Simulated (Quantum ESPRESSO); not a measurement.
# SrO: vibrational entropy S against temperature, fitted and tested on a withheld row

The database entry behind the starting cell differs from later determinations by our own check (about 0.5 % short), so it need not match the best structure at ambient conditions.

System: SrO, 1 Sr and 1 O in the cell, space group Fm-3m. Cell as run: a = 3.671, b = 3.671, c = 3.671 Å, angles 60.0, 60.0, 60.0°, 2 atoms. From the study “SrO (Fm-3m): from the cell to the phonon bands”.

Method: DFT PBE, scalar-relativistic, plane waves, PseudoDojo norm-conserving pseudopotentials (Quantum ESPRESSO 7.5). Settings shared by all rows: cutoff 92 Ry, 8×8×8 k-mesh, fixed occupations, 4×4×4 q-mesh, acoustic sum rule “simple”, DOS mesh 15×15×15. These are harmonic frequencies at zero temperature: anharmonic shifts and linewidths and thermal expansion are left out.

Harmonic thermodynamic functions per atom, summed over the density of states scaled to three modes an atom; melting is ignored.

Computed values, one withheld:

| temperature (K) | vibrational entropy S (J/mol-atom/K) |
| --- | --- |
| 0 | 0.00 |
| 50 | 1.99 |
| 100 | 8.10 |
| 200 | 19.88 |
| 300 | 28.64 |
| 400 | 35.30 |
| 500 | ? |
| 600 | 45.03 |
| 700 | 48.79 |
| 800 | 52.07 |
| 900 | 54.97 |
| 1000 | 57.57 |

What vibrational entropy S should the row at temperature = 500 K hold? Fit a suitable law to the other rows.

**Law.** At high temperature the harmonic entropy is S = 3R [ln(T/θ₀) + 1] + b/T², with kθ₀ the geometric mean of ħω, so S − 3R ln T is a straight line in 1/T² (3R = 24.943 J/(mol K), T in K). Only rows from 300 K up are used. In symbols, S − 3R ln T = c0 + c1 (10⁴/T²), with vibrational entropy S in J/mol-atom/K.

**Fit.** Least squares on 7 rows: the means are 0.0371096 for 10⁴/T² and -114.433 for S − 3R ln T; the sums about the means are Sxx = 0.00829651 and Sxy = 0.0904102. So c1 = Sxy/Sxx = 10.8974 and c0 = -114.433 − c1 × 0.0371096 = -114.837.

| temperature (K) | 10⁴/T² | S − 3R ln T | computed | fit | computed − fit |
| --- | --- | --- | --- | --- | --- |
| 300 | 0.11111 | -113.6317 | 28.64 | 28.646 | -0.006 |
| 400 | 0.0625 | -114.1475 | 35.30 | 35.292 | 0.008 |
| 600 | 0.027778 | -114.5312 | 45.03 | 45.027 | 0.003 |
| 700 | 0.020408 | -114.6162 | 48.79 | 48.792 | -0.002 |
| 800 | 0.015625 | -114.6669 | 52.07 | 52.070 | 0.000 |
| 900 | 0.012346 | -114.7049 | 54.97 | 54.972 | -0.002 |
| 1000 | 0.01 | -114.7329 | 57.57 | 57.575 | -0.005 |

The intercept is 3R (1 − ln θ₀), so θ₀ = exp(1 − c0/3R) = 271 K, or 189 cm⁻¹.

**Prediction.** At temperature = 500 K, 10⁴/T² = 0.04, the fit gives S − 3R ln T = -114.4011, so the law predicts 40.612 J/mol-atom/K. The computed value is 40.62 J/mol-atom/K, 0.008 above the prediction (under 0.1 % of it). The row lies between fitted rows, so this is an interpolation.

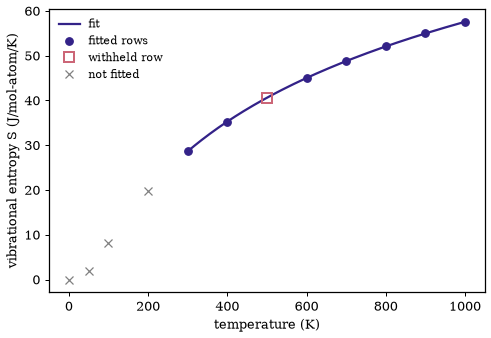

The rows, the fitted law and the withheld row.

Measured cost of this study's runs, whether or not they are used above (PBE, SrO, 2 atoms, k-mesh 8×8×8, cutoff 92 Ry), on shared hosts:

| program | run | q-mesh | hardware | wall time |
| --- | --- | --- | --- | --- |
| Quantum ESPRESSO's pw.x | SCF | – | 4 MPI ranks of Arm Neoverse V1 | 9 s |
| Quantum ESPRESSO's ph.x | phonons by linear response | 4×4×4 | 4 MPI ranks of Arm Neoverse V1 | 58 min |
| Quantum ESPRESSO's matdyn.x | phonon density of states | 4×4×4 | 1 thread of Arm Neoverse V1 | 4.1 s |

Each time is that of one step. Some steps read the files of earlier runs, which need not all be listed here.

[Hosts, paths, dates, database ids (printed as entryN), source tags and the programs' standing remarks are cut or masked in the printed files.]
